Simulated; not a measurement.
# Run report: Ni$_{3}$Sn$_{4}$, single-point calculation

The run: single-point calculation of Ni$_{3}$Sn$_{4}$ (7 atoms in the cell). Method and program: DFT PBE, scalar-relativistic, plane waves, PAW, spin-polarised.

The structure derives from an entry of the Crystallography Open Database. Figures and captions count atoms from 1; the log counts them from 0 in places.

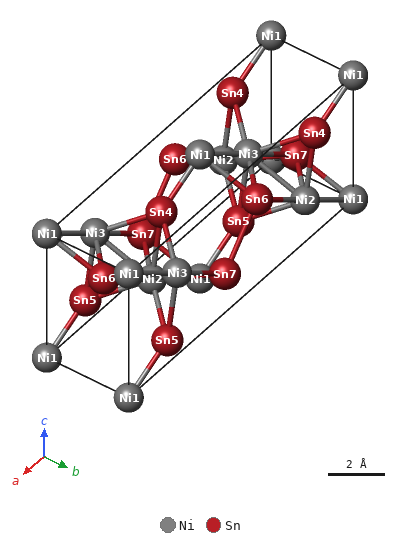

**Figure 1.** The structure as given in the input (ball-and-stick view of the cell 2 times as large as that of the calculation, set on its symmetry axes, seen at an oblique angle; atoms are numbered from 1 in the order of the input). An atom can appear more than once, as a periodic image. Near neighbours in the periodic cell (some may lie outside the picture): Ni has 2 Ni at 2.75 Å and 6 Sn at 2.54 to 2.61 Å; Ni has 3 Ni at 2.65 to 2.75 Å and 7 Sn at 2.65 to 2.77 Å; Sn has 5 Ni at 2.54 to 2.68 Å; Sn has 5 Ni at 2.61 to 2.77 Å and 1 Sn at 2.93 Å.

**Summary**

```csv
quantity,value
outcome,converged
space group (tolerance 0.01 Å),C2/m (12)
electrons treated,110
free energy,−41617.4650 eV
Fermi energy,14.475 eV
gap on the k-point mesh,none (metallic)
net moment of the cell,0.00 μB
integrated absolute moment,0.00 μB
pressure,3.01 GPa
largest force (length of the vector),0.063 eV/Å
hardware,"4 threads of Intel Xeon @ 2.50GHz (Skylake/Cascade Lake), 189 GiB of memory available, shared host"
wall time,48 s (CPU time 2.9 min)
peak memory,0.97 GiB
```

**Notes**

The program warns: some starting moments were not kept.

**Input file**
```yaml
crystal:
  lattice:
    - [6.107, -2.03, 0.0]
    - [6.107, 2.03, 0.0]
    - [-1.35078, 0.0, 5.04117]
  atoms:
    - { symbol: Ni, position: [0.0, 0.0, 0.0], spin: 2.0 }
    - { symbol: Ni, position: [0.2147, 0.2147, 0.3369], spin: 2.0 }
    - { symbol: Ni, position: [0.7853, 0.7853, 0.6631], spin: 2.0 }
    - { symbol: Sn, position: [0.1718, 0.1718, 0.8123] }
    - { symbol: Sn, position: [0.8282, 0.8282, 0.1877] }
    - { symbol: Sn, position: [0.4286, 0.4286, 0.6864] }
    - { symbol: Sn, position: [0.5714, 0.5714, 0.3136] }
basis:
  ecutwfc: 420
kpoints:
  mp_grid: { grid: [6, 6, 4] }
hamiltonian:
  xc: pbe
scf:
  occupations: { method: gaussian, width: 0.1 }
  lower_state_search: "off"
output:
  forces: true
  stress: true
  eigenvalues: true
  populations: true
magnetization:
  spin_polarized: true
```

Launched with:
```bash
dft run input.yaml --threads 4 --pin off --max-ram 10240MiB --backend cpu --events-out ev --progress --plain --runs-dir out
```

**Log**
```
Engine: dft, x86_64-unknown-linux-gnu
Pseudopotentials: kind: paw
Pseudopotential: Ni, paw, valence charge 18, recommended cutoff 420 eV (normal), Ni.paw
Pseudopotential: Sn, paw, valence charge 14, recommended cutoff 420 eV (normal), Sn.paw
Functional definition: PBE
  parameter kappa = 0.804
  parameter beta = 0.06672455060314922
  exchange = pbe_x(kappa = kappa, mu = beta*pi^2/3)
  correlation = pbe_c(beta = beta)
Crystal: 7 atoms, lattice volume = 124.993 Å³
Basis set: ecut = 420 eV, 2445 PW (Γ), exchange–correlation on 90×90×72 points (8 copies of the dense FFT grid, shifted against one another)
Bands: 70, of which v1, the nominal top of the filled ones, is band 55 counted from 1 (54 counted from 0)
Symmetry: 4 space group operations
Space group: C2/m (ITA 12), of the structure as read, at distance tolerance 5.0e-5 Å
Magnetic group: BNS 12.58 (UNI 65), of the structure as read, at distance tolerance 5.0e-5 Å
k-points: 47 of 144
Non-local potential: Ni, projectors of the file, l = 0: 3, l = 1: 2, l = 2: 3, l = 3: 1
Non-local potential: Sn, projectors of the file, l = 0: 2, l = 1: 2, l = 2: 2, l = 3: 2
PAW form: soft (Blöchl's): semilocal exchange-correlation on the pseudo side does not see the compensation charge
PAW one-centre angular grid: Ni, 590 points (default); XC on 64 Gauss nodes
PAW one-centre angular grid: Sn, 590 points (default); XC on 64 Gauss nodes
Initial density: superposition of atomic densities (chi_scale 0.1, normalization cell)
Starting moments: Σ|m| = 6 μB on 3 of 7 sites
Initial wavefunctions: pseudopotential atomic-orbital guess
Functional: x = pbe(κ = 0.804, μ = 0.2195149727645171), c = pbe(β = 0.06672455060314922)
SCF iter   1: F=—  HF=-41620.471573 eV  |F-HF|=—  |Δ(HF+E_count)|=         —  Δρ=2.03e-1 (↑4.62e-2 ↓2.03e-1)  dr2=3.48e1  dr2_m=1.71e1  M=0.596 μB ∫|m|=1.075 μB  β_m=0.30  ethr=3.10e-3  ⟨swp⟩=7.7  Hψ=28110  notcnv=0  defer=80
preconditioner: auto → Kerker (q_TF=auto, 2.671 Å⁻¹)  [metal: Δε(μ)=0.011 eV  Ē_g=16.697 eV  σ=0.100 eV  W_gap=0.06  n_scr=36 (ndim 8)  ℏωp=30.8 eV  f_vac=0.000  D(μ)=2.79/eV (n_scr^D=16)]
spin=Collinear: Kerker preconditioning applied to the charge; magnetization (m = ρ↑ − ρ↓) channel mixes plain (no charge-response kernel on spin).
SCF iter   2: F=—  HF=-41617.164969 eV  |F-HF|=—  |Δ(HF+E_count)|=    3.31e0  Δρ=1.22e-1 (↑1.22e-1 ↓8.10e-2)  dr2=2.87e0  dr2_m=1.13e1  M=1.288 μB ∫|m|=2.101 μB  β_m=0.30  ethr=3.10e-3  ⟨swp⟩=3.2  Hψ=13958  notcnv=0  defer=719
Mixer restart at iter 2: flushing history
spin-set hold released at iteration 2 (the charge has settled, or the pull on large starting moments outlasts its swing): the magnetisation degrees of freedom join the quasi-Newton model from the next iteration; the mixer history was flushed
SCF iter   3: F=—  HF=-41617.269657 eV  |F-HF|=—  |Δ(HF+E_count)|=   1.05e-1  Δρ=1.04e-1 (↑6.79e-2 ↓1.04e-1)  dr2=4.76e0  dr2_m=8.26e0  M=0.828 μB ∫|m|=1.467 μB  β_m=0.65  ethr=2.60e-3  ⟨swp⟩=2.2  Hψ=9957  notcnv=0  defer=754
SCF iter   4: F=—  HF=-41617.743448 eV  |F-HF|=—  |Δ(HF+E_count)|=   4.74e-1  Δρ=7.04e-2 (↑7.04e-2 ↓1.57e-2)  dr2=3.21e0  dr2_m=1.56e0  M=0.727 μB ∫|m|=1.197 μB  β_m=0.80  ethr=2.60e-3  ⟨swp⟩=3.1  Hψ=8847  notcnv=0  defer=754
SCF iter   5: F=—  HF=-41617.803073 eV  |F-HF|=—  |Δ(HF+E_count)|=   5.96e-2  Δρ=3.85e-2 (↑3.85e-2 ↓3.67e-2)  dr2=5.54e0  dr2_m=1.37e-2  M=0.075 μB ∫|m|=0.208 μB  β_m=0.60  ethr=2.60e-3  ⟨swp⟩=2.3  Hψ=10141  notcnv=0  defer=698
SCF iter   6: F=—  HF=-41617.498612 eV  |F-HF|=—  |Δ(HF+E_count)|=   3.04e-1  Δρ=1.47e-2 (↑1.47e-2 ↓1.03e-2)  dr2=5.24e-1  dr2_m=8.87e-3  M=0.054 μB ∫|m|=0.198 μB  β_m=0.80  ethr=2.60e-3  ⟨swp⟩=2.0  Hψ=7870  notcnv=0  defer=698
SCF iter   7: F=—  HF=-41617.461160 eV  |F-HF|=—  |Δ(HF+E_count)|=   3.75e-2  Δρ=2.94e-3 (↑2.94e-3 ↓1.98e-3)  dr2=3.24e-3  dr2_m=6.45e-3  M=-0.056 μB ∫|m|=0.069 μB  β_m=0.75  ethr=4.77e-4  ⟨swp⟩=2.0  Hψ=8936  notcnv=0  defer=705
SCF iter   8: F=—  HF=-41617.466600 eV  |F-HF|=—  |Δ(HF+E_count)|=   5.44e-3  Δρ=2.92e-3 (↑2.92e-3 ↓1.81e-3)  dr2=2.38e-2  dr2_m=5.07e-4  M=-0.017 μB ∫|m|=0.020 μB  β_m=0.75  ethr=2.94e-6  ⟨swp⟩=2.0  Hψ=11042  notcnv=0  defer=705
SCF iter   9: F=—  HF=-41617.464923 eV  |F-HF|=—  |Δ(HF+E_count)|=   1.68e-3  Δρ=7.79e-4 (↑7.79e-4 ↓6.22e-4)  dr2=1.40e-3  dr2_m=2.95e-4  M=0.012 μB ∫|m|=0.017 μB  β_m=0.76  ethr=2.94e-6  ⟨swp⟩=2.0  Hψ=10741  notcnv=0  defer=705
SCF iter  10: F=—  HF=-41617.464924 eV  |F-HF|=—  |Δ(HF+E_count)|=   6.44e-7  Δρ=2.63e-4 (↑2.63e-4 ↓1.81e-4)  dr2=1.96e-4  dr2_m=7.29e-6  M=0.002 μB ∫|m|=0.003 μB  β_m=0.88  ethr=1.27e-6  ⟨swp⟩=2.0  Hψ=7261  notcnv=0  defer=705
SCF iter  11: F=—  HF=-41617.464930 eV  |F-HF|=—  |Δ(HF+E_count)|=   6.12e-6  Δρ=1.38e-4 (↑1.38e-4 ↓1.38e-4)  dr2=8.34e-5  dr2_m=4.48e-7  M=-0.000 μB ∫|m|=0.001 μB  β_m=0.85  ethr=1.78e-7  ⟨swp⟩=2.0  Hψ=7032  notcnv=0  defer=705
SCF iter  12: F=—  HF=-41617.464951 eV  |F-HF|=—  |Δ(HF+E_count)|=   2.10e-5  Δρ=1.80e-5 (↑1.80e-5 ↓8.59e-6)  dr2=7.82e-7  dr2_m=5.09e-8  M=0.000 μB ∫|m|=0.000 μB  β_m=0.93  ethr=7.58e-8  ⟨swp⟩=1.8  Hψ=6423  notcnv=0  defer=705
SCF iter  13: F=—  HF=-41617.464951 eV  |F-HF|=—  |Δ(HF+E_count)|=   1.18e-7  Δρ=1.70e-5 (↑1.57e-5 ↓1.70e-5)  dr2=9.97e-7  dr2_m=4.03e-9  M=-0.000 μB ∫|m|=0.000 μB  β_m=0.93  ethr=7.11e-10  ⟨swp⟩=2.0  Hψ=9590  notcnv=0  defer=705
iter 14 did not close the SCF: its close was put off for a magnetic moment that had not settled (scf_convergence_deferred on its scf_iter line)
SCF iter  14: F=-41617.464951 eV  HF=-41617.464951 eV  |F-HF|=1.66e-8  |Δ(HF+E_count)|=   9.84e-8  Δρ=2.34e-6 (↑1.86e-6 ↓2.34e-6)  dr2=2.41e-8  dr2_m=1.36e-10  M=-0.000 μB ∫|m|=0.000 μB  β_m=0.93  ethr=9.09e-11  ⟨swp⟩=10.3  Hψ=34558  notcnv=0
SCF iter  15: F=-41617.464951 eV  HF=-41617.464951 eV  |F-HF|=1.50e-8  |Δ(HF+E_count)|=  1.16e-10  Δρ=1.99e-6 (↑1.84e-6 ↓1.99e-6)  dr2=1.76e-8  dr2_m=2.34e-11  M=0.000 μB ∫|m|=0.000 μB  ethr=2.19e-11  ⟨swp⟩=1.7  Hψ=16004  notcnv=0
WARN: the starting moments were not kept: the SCF closed with an absolute magnetisation of 1.1e-5 μB, where they sum to 6 μB in size (3 sites). That is at most 0.1 of that sum. Measured as dr2_m measures the in/out step, that magnetisation stands 2.7e-11 eV from none, at or under the dr2_threshold of 1.0e-7 eV: it is no larger than a step whose dr2_m would equal this threshold. The system may hold no moment; this SCF shows only that its start led to no more than that. To try another start: raise the starting moments (crystal.atoms[].spin, magnetization.per_species, magnetization.initial_magnetization, or on a non-collinear deck that types none of these the spinor_matrix: blocks that start its atoms; where the total moment is fixed, keep their sum and leave initial_magnetization as it is; typed ones take the place of any that the run laid by itself, positive ones on a crystal's lanthanoids without a Hubbard term where scf.initial_density.shell_occupations: [] is typed) or, if the notice of its spin-set hold's release reads "site moments contracting" or "site moments show no strong build", lengthen the hold (scf.mixing.spin_hold: { on: { confirm: 4 } }). Each may lead to a state that holds a moment. A second SCF, from the converged charge density, with the starting moments and any scf.initial_density.shell_occupations laid on it anew, would have followed, and was not run: the deck does not ask for one (magnetization.retry_lost_moments is false, the default). To let it run, set magnetization.retry_lost_moments: true and run the deck again, where that key's refused combinations let it; where memory then withholds it, that run's warning says so.
SCF 1 converged in 15 iterations: F = -41617.464951 eV  dr2 = 1.76e-8
  greatest PAW one-centre occupation: 1.001 electrons in one spin orbital (limit 2), on the Ni atom at site 2 (counted from 0), in its partial waves of l = 1
```

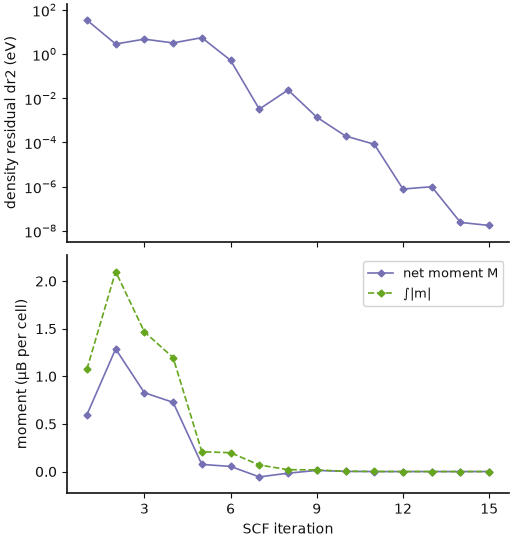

**Figure 2.** Convergence of the self-consistent field: density residual dr2 and magnetic moment against the SCF iteration. The residual comes down, with one marked jump up, by a factor of about 7, at step 8. The net moment goes from 0.6 to 0.0 μB per cell, with excursions between −0.1 and 1.3 on the way, and ∫|m| falls to zero.

```
SCF converged after 15 iterations
Magnetization: 0.0000 μB (55.0000 up, 55.0000 down)
Absolute magnetization: 0.0000 μB (∫|ρ↑−ρ↓|, with the PAW one-centre terms)
Spin contamination: 0.0000 ħ² per cell (⟨S²⟩ above its minimum at these occupations)
Per-site moments (μB) at R_I (Å): [(7.948634799121141e-7, 1.0457352066424026), (1.1053743398371566e-6, 1.0915958321504935), (1.1053743401978962e-6, 1.0915958321504935), (1.1874173244313184e-7, 1.0457352066424028), (1.187417326315823e-7, 1.0457352066424026), (9.536271931706252e-8, 1.077352487198918), (9.53627192634725e-8, 1.0773524871989182)]
Free energy (F): -41617.464951 eV
Harris-Foulkes:  -41617.464951 eV  (|F-HF|=1.50e-8)
Internal energy: -41617.443381 eV  (E = F + TS)
E sigma→0 (E₀):  -41617.454166 eV
Entropy (-TS):   -0.021570 eV (-3.081 meV/atom)
Fermi energy:    14.474881 eV
--- Per-component energies (eV) ---
  E_band       = -1175.129248
  E_kinetic    = 1608.634098
  E_local      = -16219.139428  (includes V_loc(G=0)·N_el)
  E_nonlocal   = 1792.845072
  E_hartree    = 7697.144440
  E_xc         = -1785.285386
  E_vxc        = -714.234019  (∫ρ·V_xc dr)
  E_paw        = -21457.662109  (= ΣΔE_a)
  E_vpaw       = -3037.515042  (= ΣTr[D̂ρ^β])
  E_aug_tail   = 0.001560  (compensation charges beyond the density's cutoff)
  E_ewald      = -13253.981628
  E_smearing   = -0.021570  (= −TS)
  E_closure    = -0.000000  (closes the sum)
  Σ components = -41617.464951   (vs F -41617.464951, Δ=0.00e0)
--- Forces (eV/Å), atoms counted from 1 ---
  atom   1  Ni     0.00000000     0.00000000     0.00000000
  atom   2  Ni     0.05599617     0.00000000    -0.02924450
  atom   3  Ni    -0.05599617     0.00000000     0.02924450
  atom   4  Sn    -0.03969127    -0.00000000    -0.00329036
  atom   5  Sn     0.03969127     0.00000000     0.00329036
  atom   6  Sn    -0.00535163     0.00000000     0.00263802
  atom   7  Sn     0.00535163    -0.00000000    -0.00263802
  max |Σ_I F_I| component: 7.81e-18 eV/Å
--- Stress (GPa, compression-positive) ---
        2.782136       0.000000      -0.399250
        0.000000       2.678421       0.000000
       -0.399250       0.000000       3.567866
  P = ⅓ Tr σ = 3.0095 GPa (30.095 kbar)
--- Band table (eV; the first three rows and the last of 94) ---
  k-point 0 ↑: bands = ["-88.6959", "-88.6252", "-88.6203", "-49.1697", "-49.1181", "-49.0992", "-49.0920", "-49.0494", "-49.0423", "-49.0093", "-49.0053", "-48.9932", "-7.0850", "-7.0154", "-7.0113", "-6.9621", "-6.9590", "-6.9529", "-6.9304", "-6.8997", "-6.8969", "-6.8825", "-6.8791", "-6.8564", "-6.8507", "-6.8400", "-6.8187", "-6.7985", "-6.7961", "-6.7839", "-6.7783", "-6.7494", "2.8834", "6.9930", "7.1311", "8.1623", "9.4223", "10.3034", "11.0189", "11.5028", "11.7309", "11.8284", "11.8346", "11.9863", "12.2898", "12.3082", "12.7738", "12.9032", "12.9930", "13.0008", "13.0241", "13.1918", "13.6638", "14.1355", "14.2281", "14.9822", "15.2467", "16.2685", "18.6099", "18.6419", "19.0055", "19.1966", "19.8703", "20.4300", "20.4488", "21.1696", "21.8556", "22.0372", "23.7241", "23.7322"]
  k-point 1 ↑: bands = ["-88.6959", "-88.6252", "-88.6203", "-49.1697", "-49.1182", "-49.0993", "-49.0920", "-49.0496", "-49.0423", "-49.0093", "-49.0037", "-48.9946", "-7.0828", "-7.0272", "-7.0098", "-6.9594", "-6.9498", "-6.9314", "-6.9191", "-6.9110", "-6.9078", "-6.8819", "-6.8817", "-6.8769", "-6.8629", "-6.8454", "-6.8143", "-6.7995", "-6.7844", "-6.7810", "-6.7694", "-6.7434", "3.2707", "6.1543", "6.8502", "8.1672", "9.1706", "10.4318", "11.3126", "11.6026", "11.7759", "11.8687", "11.9032", "12.0838", "12.2981", "12.3094", "12.6861", "12.6951", "12.8495", "13.0402", "13.2013", "13.5641", "14.0181", "14.3258", "14.4835", "15.4630", "15.5685", "16.7993", "17.2070", "17.6799", "18.3443", "18.9191", "19.3147", "20.5457", "21.0904", "21.6588", "22.5484", "22.8664", "23.1149", "23.3008"]
  k-point 2 ↑: bands = ["-88.6959", "-88.6252", "-88.6203", "-49.1697", "-49.1182", "-49.0993", "-49.0921", "-49.0498", "-49.0423", "-49.0093", "-49.0015", "-48.9966", "-7.0768", "-7.0307", "-7.0098", "-6.9568", "-6.9439", "-6.9356", "-6.9278", "-6.9097", "-6.9049", "-6.8979", "-6.8820", "-6.8809", "-6.8660", "-6.8373", "-6.8035", "-6.7973", "-6.7857", "-6.7771", "-6.7659", "-6.7427", "4.4030", "4.4296", "6.7512", "8.5085", "9.5981", "9.9418", "10.9134", "11.1926", "11.9249", "11.9662", "11.9820", "12.1197", "12.4340", "12.4597", "12.5414", "12.6030", "12.7611", "13.1001", "13.2704", "13.4058", "14.2775", "14.7024", "15.5046", "16.0818", "16.8406", "17.2581", "17.3382", "17.4022", "17.6791", "18.2564", "18.5327", "19.0491", "20.2912", "21.0792", "21.3677", "22.1959", "22.9098", "24.5334"]
  k-point 46 ↓: bands = ["-88.6959", "-88.6252", "-88.6203", "-49.1697", "-49.1181", "-49.0992", "-49.0921", "-49.0494", "-49.0423", "-49.0093", "-49.0053", "-48.9932", "-7.0870", "-7.0122", "-7.0045", "-6.9856", "-6.9479", "-6.9454", "-6.9408", "-6.9178", "-6.9114", "-6.8815", "-6.8673", "-6.8667", "-6.8420", "-6.8187", "-6.8158", "-6.8052", "-6.7876", "-6.7863", "-6.7805", "-6.7263", "4.7005", "5.0085", "5.9475", "6.4602", "10.6087", "11.0496", "11.6061", "11.7142", "11.8311", "11.8774", "11.9804", "12.2392", "12.4331", "12.4708", "12.5384", "12.6056", "12.9225", "12.9837", "12.9849", "13.5211", "15.0194", "15.1937", "15.2581", "15.2844", "15.7779", "16.5375", "17.3062", "17.7139", "18.2020", "18.7671", "19.7198", "19.7998", "20.3086", "20.7881", "21.0242", "21.3031", "21.4494", "22.0618"]
--- Löwdin populations: 7 sites ---
  site symbol       q [e]    m [muB]
     0     Ni     17.5872     0.0000
     1     Ni     17.5690     0.0000
     2     Ni     17.5690     0.0000
     3     Sn     14.1502     0.0000
     4     Sn     14.1502     0.0000
     5     Sn     14.1750    -0.0000
     6     Sn     14.1750    -0.0000
  spilling = 0.005676 (of n_electrons = 110.000000)
```

**File populations.tsv**
```
# site	symbol	l	j	q_up	q_dn
# orbitals = lowdin
# n_electrons = 110.000000
# spilling = 0.005676
0	Ni	0_3S	-	0.994685	0.994685
0	Ni	0_4S	-	0.299882	0.299882
0	Ni	1_3P	-	2.997412	2.997412
0	Ni	2_3D	-	4.501637	4.501636
1	Ni	0_3S	-	0.995518	0.995518
1	Ni	0_4S	-	0.292112	0.292112
1	Ni	1_3P	-	2.998122	2.998122
1	Ni	2_3D	-	4.498730	4.498729
2	Ni	0_3S	-	0.995518	0.995518
2	Ni	0_4S	-	0.292112	0.292112
2	Ni	1_3P	-	2.998122	2.998122
2	Ni	2_3D	-	4.498730	4.498729
3	Sn	0_5S	-	0.760529	0.760529
3	Sn	1_5P	-	1.318173	1.318173
3	Sn	2_4D	-	4.996404	4.996404
4	Sn	0_5S	-	0.760529	0.760529
4	Sn	1_5P	-	1.318173	1.318173
4	Sn	2_4D	-	4.996404	4.996404
5	Sn	0_5S	-	0.757290	0.757289
5	Sn	1_5P	-	1.333848	1.333849
5	Sn	2_4D	-	4.996369	4.996369
6	Sn	0_5S	-	0.757290	0.757289
6	Sn	1_5P	-	1.333848	1.333849
6	Sn	2_4D	-	4.996369	4.996369
```

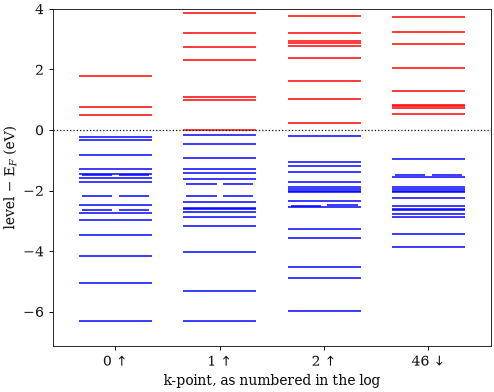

**Figure 3.** Kohn–Sham levels near the Fermi level (dotted) at the few k-points that the log prints; levels within 0.02 eV of each other stand side by side. The system is metallic on the full mesh.
